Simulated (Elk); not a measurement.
**CrSe2: spin-resolved bands and density of states**

How do the spin channels of CrSe2 fill?

Main program and level: Elk 11.2.3 (patched build); PBEsol with U = 4.40 eV, J = 0.90 eV on Cr d; all-electron APW+lo, Dirac cores, scalar-relativistic bands.

### Step 1. Set-up

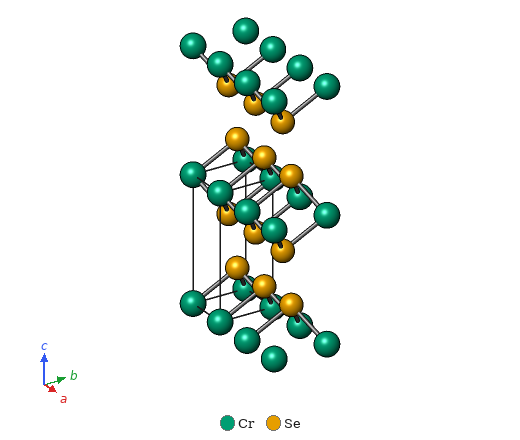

The starting structure, seen slightly off an axis (chromium teal, selenium orange). 3×1×2 cells are drawn. Bonds to atoms that aren't drawn are left out. Some periodic images of atoms are drawn too.

The cell comes from a database of computed structures and need not be the stable phase.

### Step 2. Ground-state run

Bands and densities of states are read from a converged potential, so the magnetic state comes first.

This is the lowest of the starts that converged (ferro +).

The last three numbers of an atom's line are a seed field in its sphere. It points against the wanted moment and shrinks by the factor reducebf each loop.

File elk.in:

```
tasks
  0
  33
  73

xctype
  22

rgkmax
  7.0

nempty
  12

swidth
  0.003

reducebf
  0.6

epsengy
  1e-05

maxscl
  100

lmaxi
  2

spinpol
  .true.

sppath
  './'

avec
  6.66707811846 0.00000000000 0.00000000000
  -3.33353905923 5.77385901953 0.00000000000
  0.00000000000 0.00000000000 10.90943968080

atoms
  2
  'Cr.in'
  1
  0.0000000000 0.0000000000 0.0000000000   0.000000 0.000000 -0.300000
  'Se.in'
  2
  0.6666666700 0.3333333300 0.7528510100   0.000000 0.000000 0.000000
  0.3333333300 0.6666666700 0.2471489900   0.000000 0.000000 0.000000

ngridk
  6 6 6

dft+u
  1 1
  1 2 0.161697 0.033074

plot3d
  0 0 0
  1 0 0
  0 1 0
  0 0 1
  18 18 29
```

On the command line:

```bash
$ OMP_NUM_THREADS=2 elk
```

Numbers of over 12 decimals in the logs are rounded to 6 here.

The log of the run:

```text
Warning(gndstate): forces or DFT+U at lmaxo under 8 : 6
  [figures from our tests cut]: type lmaxo 8 and lmaxapw 10

--- INFO.OUT ---
┌─────────────────────────┐
│ Elk code version 11.2.3 │
└─────────────────────────┘

All units are atomic (Hartree, Bohr, etc.)

┌─────────────────────────────────────────────────┐
│ Ground-state run starting from atomic densities │
└─────────────────────────────────────────────────┘

Lattice vectors :
   6.667078118       0.000000000       0.000000000
  -3.333539059       5.773859020       0.000000000
   0.000000000       0.000000000       10.90943968

Species : 1 (Cr)
 parameters loaded from : Cr.in
 name : chromium
 nuclear charge    :   -24.00000000
 electronic charge :    24.00000000
 atomic mass :    94783.09202
 muffin-tin radius :    2.324810923
 number of radial points in muffin-tin :    993
 inner part over the whole radius :   0.9951229075E-02
 number on inner part of muffin-tin    :    699
 approximate nuclear radius :   0.6987106690E-04
 number of mesh points to nuclear radius :    329
 atomic positions (lattice), magnetic fields (Cartesian) :
  1 :   0.00000000  0.00000000  0.00000000    0.00000000  0.00000000 -0.30000000

Species : 2 (Se)
 parameters loaded from : Se.in
 name : selenium
 nuclear charge    :   -34.00000000
 electronic charge :    34.00000000
 atomic mass :    143935.2749
 muffin-tin radius :    2.324810923
 number of radial points in muffin-tin :    993
 inner part over the whole radius :   0.9911049340E-02
 number on inner part of muffin-tin    :    702
 approximate nuclear radius :   0.7785908700E-04
 number of mesh points to nuclear radius :    343
 atomic positions (lattice), magnetic fields (Cartesian) :
  1 :  -0.33333333  0.33333333 -0.24714899    0.00000000  0.00000000  0.00000000
  2 :   0.33333333 -0.33333333  0.24714899    0.00000000  0.00000000  0.00000000

Total number of atoms per unit cell :    3
Total muffin-tin volume :    157.8965993
 ratio of muffin-tin to unit cell volume :   0.3759833488

Spin treatment :
 spin-polarised
 global magnetic field (Cartesian) :    0.000000000       0.000000000       0.000000000
 collinear magnetisation in z-direction

Number of Bravais lattice symmetries :   24
Number of crystal symmetries         :   12
Crystal has inversion symmetry
Real symmetric eigensolver will be used

k-point grid :      6     6     6
k-point offset :    0.000000000       0.000000000       0.000000000
k-point set is reduced with full crystal symmetry group
Total number of k-points :       34

Muffin-tin radius times maximum |G+k| :    7.000000000
 using average radius
Maximum |G+k| for APW functions       :    3.010997553
Maximum (1/2)|G+k|²                   :    4.533053132
Maximum |G| for potential and density :    12.00000000
Constant for pseudocharge density :    7
 order of it for each species :   14  14
 order of it for pair densities of each species (exact exchange by exxq0 0: 14) :   10  10
Radial integration step length :    1

G-vector grid sizes :     27    27    42
Number of G-vectors :    12287

Maximum angular momentum used for
 APW functions            :    8
 outer part of muffin-tin :    6
 inner part of muffin-tin :    2

Number of empty states         :     36
Total number of valence states :    120
Total number of core states    :     46

Third-order local-orbitals added for an l without core states : T
Total number of local-orbitals :     63

Exchange-correlation functional :     22     0     0
 PBEsol, Phys. Rev. Lett. 100, 136406 (2008)
 gradient requirement :    1
 generalised gradient approximation (GGA)

DFT+U calculation
 fully localised limit (FLL)
 see Phys. Rev. B 52, R5467 (1995)
 species : 1 (Cr), l = 2, U =   0.16169700, J =   0.03307400

Smearing type :    3
 Fermi-Dirac
Smearing width :   0.3000000000E-02
Effective electronic temperature (K) :    947.3250744

Mixing type :    3
 Broyden mixing, J. Phys. A: Math. Gen. 17, L317 (1984)

Kohn-Sham potential initialised from atomic data

┌──────────────────────────────┐
│ Self-consistent loop started │
└──────────────────────────────┘

┌─────────────────┐
│ Loop number : 1 │
└─────────────────┘

Energies :
 Fermi                       :     0.145674
 sum of occupied eigenvalues :     -3432.3287235075
 electron kinetic            :      6027.4606593105
 core electron kinetic       :      5517.3939532197
 Coulomb                     :     -11714.801231867
 Coulomb potential           :     -9174.7602755216
 nuclear-nuclear             :     -749.65308635128
 electron-nuclear            :     -12771.893746230
 Hartree                     :      1806.7456007141
 Madelung                    :     -7127.4210941065
 xc potential                :     -284.95627633701
 xc effective B-field        :    -0.63667943633873E-01
 external B-field            :      0.000000
 exchange                    :     -214.68284553613
 correlation                 :     -5.040416
 DFT+U                       :     0.72119835369002E-01
 electron entropic           :    -0.30441522409635E-02
 total energy                :     -5906.9947584184
 (external B-field energy excluded from total)

Density of states at Fermi energy :    110.3281011
 (states/Hartree/unit cell)

Estimated indirect band gap :   0.7951672117E-03
 from k-point 30 to k-point 33
Estimated direct band gap   :   0.3317978291E-02
 at k-point 26

Charges :
 core                        :    46.00000000
 valence                     :    46.00000000
 interstitial                :    5.339613036
 muffin-tins (core leakage)
  species : 1 (Cr)
   atom 1                    :    21.26079017     ( -0.2216336217E-06)
  species : 2 (Se)
   atom 1                    :    32.69979840     (  0.9756461419E-04)
   atom 2                    :    32.69979840     (  0.9756461419E-04)
 total in muffin-tins        :    86.66038696
 total calculated charge     :    91.99912683
 total charge                :    92.00000000
 error                       :   0.8731661162E-03

Moments :
 interstitial                :   0.2210126405
 muffin-tins
  species : 1 (Cr)
   atom 1                    :    1.707981734
  species : 2 (Se)
   atom 1                    :  -0.2457057577E-01
   atom 2                    :  -0.2457057577E-01
 total in muffin-tins        :    1.658840582
 total moment                :    1.879853223

[... earlier loops left out ...]

┌──────────────────┐
│ Loop number : 37 │
└──────────────────┘

Energies :
 Fermi                       :     0.179110
 sum of occupied eigenvalues :     -3424.0691934373
 electron kinetic            :      6034.4658231430
 core electron kinetic       :      5517.2516481563
 Coulomb                     :     -11721.095023652
 Coulomb potential           :     -9169.3241751318
 nuclear-nuclear             :     -749.65308635128
 electron-nuclear            :     -12790.121220223
 Hartree                     :      1818.6792829229
 Madelung                    :     -7136.4329360857
 xc potential                :     -289.03555656081
 xc effective B-field        :    -0.175284
 external B-field            :      0.000000
 exchange                    :     -215.47476240036
 correlation                 :     -5.042121
 DFT+U                       :     0.180056
 electron entropic           :    -0.12138460114992E-02
 total energy                :     -5906.9672413989
 (external B-field energy excluded from total)

Density of states at Fermi energy :    41.29871992
 (states/Hartree/unit cell)

Estimated indirect band gap :   0.1657110950E-02
 from k-point 32 to k-point 22
Estimated direct band gap   :   0.5499018705E-02
 at k-point 22

Charges :
 core                        :    46.00000000
 valence                     :    46.00000000
 interstitial                :    4.908559554
 muffin-tins (core leakage)
  species : 1 (Cr)
   atom 1                    :    22.55143543     ( -0.2216366788E-06)
  species : 2 (Se)
   atom 1                    :    32.27000251     (  0.9630722301E-04)
   atom 2                    :    32.27000251     (  0.9630722301E-04)
 total in muffin-tins        :    87.09144045
 total calculated charge     :    91.99910211
 total charge                :    92.00000000
 error                       :   0.8978900504E-03

Moments :
 interstitial                :   0.1190167799
 muffin-tins
  species : 1 (Cr)
   atom 1                    :    2.873867185
  species : 2 (Se)
   atom 1                    :  -0.1582386046
   atom 2                    :  -0.1582386046
 total in muffin-tins        :    2.557389975
 total moment                :    2.676406755

┌──────────────────────────────┐
│ Self-consistent loop stopped │
└──────────────────────────────┘

Warning : forces or DFT+U at lmaxo under 8 : 6

Wrote STATE.OUT
```

The job ended after 5 min (2 threads of Arm Neoverse V2, shared host; peak memory 0.2 GiB).

Spin moment in the muffin-tin sphere by atom:

```tsv
atom	spin moment in the muffin-tin sphere (μB)
Cr1	2.87
Se2	-0.16
Se3	-0.16
```

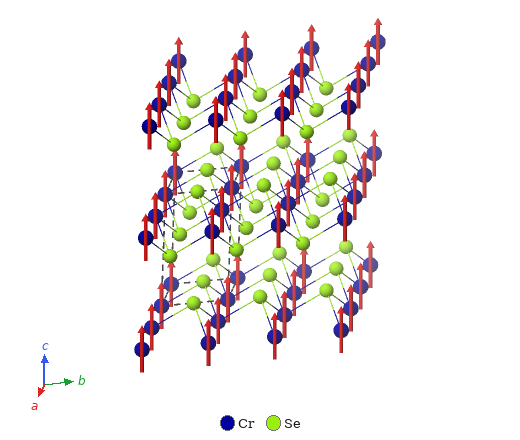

Spin moment in the muffin-tin sphere as arrows, the longest 2.87 μB. Up and down stand for the sign. Arrows give size and sign along the axis of quantisation, drawn up and down the page. Bonds to atoms that aren't drawn are left out. 3×3×2 cells are drawn. Some periodic images of atoms are drawn too.

This step gave:

```
density of states at the Fermi level : 1.518 states/eV/cell
moment between the spheres           : 0.1190 μB
magnetization                        : 2.676 μB
final state                          : ferromagnetic
```

### Step 3. Bands and density of states

The potential is kept. Point names follow a standard table for this cell's lattice and can differ from other conventions. The density of states is interpolated from the levels on the mesh (so its value at the Fermi level can differ from the smeared one of the ground-state run), and the bands are solved anew along a path of special points.

elk.in: that of step 2 with these lines changed.

```diff
@@ -1,5 +1,5 @@
 tasks
-  0
-  33
-  73
+  10
+  20
+  15
 
@@ -44,3 +44,3 @@
   1
-  0.0000000000 0.0000000000 0.0000000000   0.000000 0.000000 -0.300000
+  0.0000000000 0.0000000000 0.0000000000   0.000000 0.000000 -0.000300
   'Se.in'
@@ -57,7 +57,14 @@
 
-plot3d
-  0 0 0
-  1 0 0
-  0 1 0
-  0 0 1
-  18 18 29
+wplot
+  300 60 1
+  -0.35000 0.25000
+
+plot1d
+  7 84
+  0.00000000 0.00000000 0.00000000
+  0.50000000 0.00000000 0.00000000
+  0.33333333 0.33333333 0.00000000
+  0.00000000 0.00000000 0.00000000
+  0.00000000 0.00000000 0.50000000
+  0.50000000 0.00000000 0.50000000
+  0.33333333 0.33333333 0.50000000
```

On the command line:

```bash
$ OMP_NUM_THREADS=2 elk
```

The log of the run:

```text
┌─────────────────────────────────┐
│ Elk code version 11.2.3 started │
└─────────────────────────────────┘

Info(readinput): the functional depends on the density's gradient
 muffin-tin radial points multiplied by    2.00000
 (not where nrmtscf is given)

┌───────────────────┐
│ Current task : 10 │
└───────────────────┘
Info(checkmt): changed muffin-tin radius of species 1 (Cr) from   2.4000 to   2.3248
Info(checkmt): changed muffin-tin radius of species 2 (Se) from   2.4000 to   2.3248

Info(writedos):
 Total density of states written to TDOS.OUT

 Partial density of states written to PDOS_Sss_Aaaaa.OUT
 for all species and atoms

 Spin-quantisation axis :    0.000000000       0.000000000       1.000000000

 Eigenvalues of a random matrix symmetrised with the site
 symmetries in the Yₗₘ basis written to ELMIREP.OUT for all
 species and atoms. Degenerate eigenvalues correspond to
 irreducible representations of each site symmetry group

 Interstitial density of states written to IDOS.OUT

 Fermi energy is at zero in plots

 DOS units are states/Hartree/unit cell

┌───────────────────┐
│ Current task : 20 │
└───────────────────┘

Info(bandstr):
 Band structure plot written to BAND.OUT

 Fermi energy is at zero in plot

 Vertex location lines written to BANDLINES.OUT

┌───────────────────┐
│ Current task : 15 │
└───────────────────┘

Info(writelsj):
 muffin-tin L, S and J expectation values written to LSJ.OUT

┌──────────────────┐
│ Elk code stopped │
└──────────────────┘
```

It took 42 s on 2 threads; peak memory 0.21 GiB; 77 s of CPU time.

The electronic bands at the labelled points (eV, zero at the Fermi level; # counts the bands kept):

```tsv
point	#6	#7	#8	#9	#16	#17	#18	#19
Γ	-1.51	1.06	1.06	1.20	-1.45	0.94	0.94	1.05
M	-1.40	-1.32	-1.13	-0.96	-2.25	-1.70	-1.33	-1.15
K	-1.96	-1.83	-0.65	-0.65	-3.30	-1.91	-1.84	-1.84
Γ	-1.51	1.06	1.06	1.20	-1.45	0.94	0.94	1.05
A	-1.52	-0.65	0.84	0.84	-1.38	-1.38	0.71	0.71
L	-1.38	-1.23	-0.76	-0.58	-1.62	-1.61	-0.76	-0.60
H	-1.56	-1.55	-1.17	-1.17	-3.50	-2.72	-1.04	-1.04
```

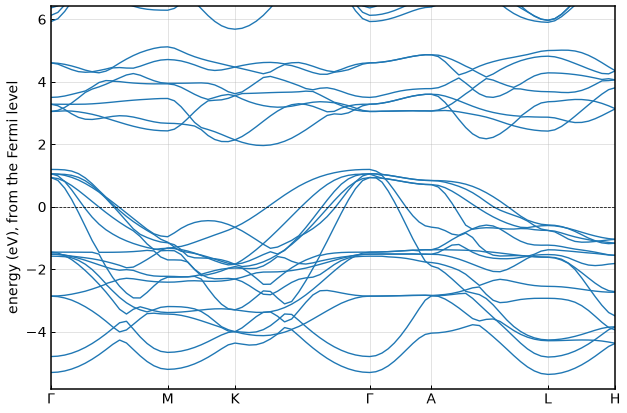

Electronic bands along the path.

The density of states has structure finer than the step of the table below, so its rows give means over 1 eV, whole bins alone (the curve runs from -9.52 to 6.75 eV). Peaks (eV: height): up -3.2: 2.55, -2.4: 2.86, -2.1: 3.18, -1.6: 3.17; down -1.6: 2.23, -1.0: 2.03, 3.8: 3.89, 4.6: 3.89; Cr1 d up -2.1: 1.34, -1.6: 1.90, 2.5: 1.18, 3.2: 1.29; Cr1 d down -1.5: 0.441, 3.0: 1.25, 3.8: 2.68, 4.6: 2.88; Se2 p up -2.4: 0.431, -2.1: 0.493, -0.7: 0.362, 3.2: 0.411.

Table of density of states by energy, zero at the Fermi level; means over each step; values in states/eV/cell:

```tsv
energy (eV)	up	down	Cr1 d up	Cr1 d down	Se2 p up	Se2 p down
-6	0	0	0	0	0	0
-5	0.679	0.0475	0.129	0.00153	0.110	0.0100
-4	1.21	1.26	0.280	0.0460	0.198	0.275
-3	1.32	0.803	0.605	0.0501	0.159	0.184
-2	2.68	1.60	1.33	0.216	0.351	0.394
-1	1.83	1.68	0.832	0.216	0.278	0.452
0	1.01	0.547	0.273	0.0352	0.229	0.169
1	0.272	0.0594	0.0290	0.00143	0.0848	0.0207
2	0.415	0.00788	0.237	0.00455	0.0375	1.3e-4
3	1.58	1.08	0.810	0.707	0.224	0.0220
4	0.00334	2.65	0.00143	1.86	7.0e-4	0.122
5	9.7e-5	1.26	0	0.935	0	0.0777
6	0.289	0.0406	0.00842	0.00175	0.00881	7.1e-4
```

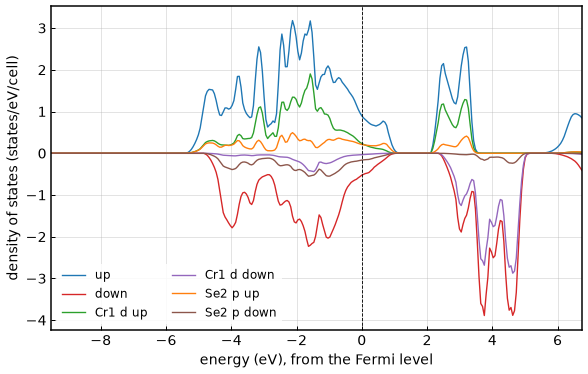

Density of states, plotted against energy. Down spins are drawn negative.

### Step 4. Summary of results

```
state          : ferromagnetic
largest moment : 2.87 μB
```

**Reading.** Right at the Fermi level (the table gives means over its steps) the density of states is 0.90 states/eV a cell for spin up and 0.52 for spin down. Within the window shown, the centres of the Cr1 d states of the two spins lie 4.1 eV apart, a rough measure of the splitting of the spins, to which the U adds. The state is the lowest of the starts that converged; no opposed start was among them. These are Kohn–Sham levels without spin–orbit coupling. The net moment is no whole number, as in a metal, where a U can create or inflate moments that the crystal lacks. With a GGA and lmaxo under 10 this build's totals carry angular errors that reach some ten meV an atom in oxides, so smaller differences are in doubt.

[Logs and program files are shortened in this print: banners, set-up blocks, solver, clock and traceback lines can be left out without a mark of their own.]

[Logs are printed without paths, hosts, clocks, repeated set-up lines and the standing remarks that a program may print on its own settings, such as how far it seeks lower states.]

[Hosts, paths, dates, database ids (printed as entryN), source tags and the programs' standing remarks are cut or masked in the printed files.]

[Where a cell is said to come from a database of computed structures, the database is the Materials Project.]
